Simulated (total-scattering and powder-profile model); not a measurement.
# What X-rays and neutrons weigh differently in V₃PN

V₃PN in the orthorhombic space group Cmcm, a = 3.104 Å, b = 9.662 Å and c = 7.352 Å (computed by DFT). Both functions were computed from this structure, cut at Q = 25 Å⁻¹.

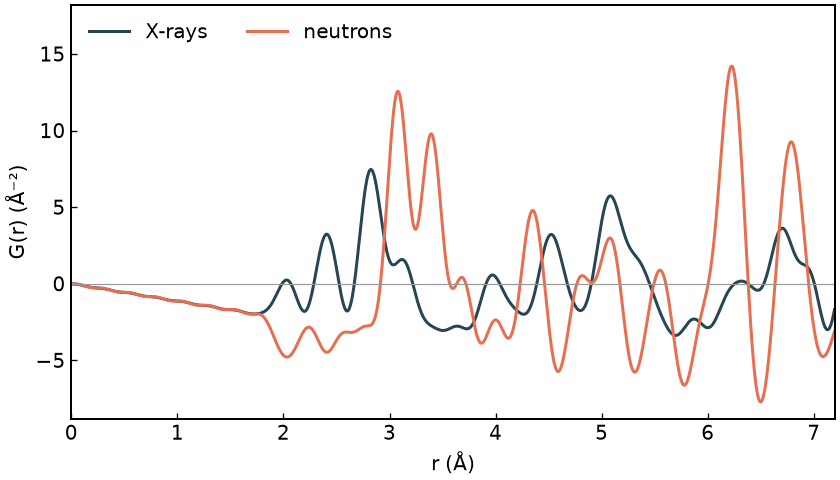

Every pair of atoms contributes at the same distance to both curves, but not with the same weight, since it counts by the product of what both atoms scatter. N–N pairs, nearest at 3.10 Å, have a weight of 0.15 with X-rays and 12.30 with neutrons (1 would be a pair of average scatterers). X-rays weigh atoms by their electrons (V 23, P 15 and N 7), neutrons by nuclear scattering lengths (V −0.4 fm, P 5.1 fm and N 9.4 fm). Whether V₃PN takes this structure at room conditions isn't tested here.
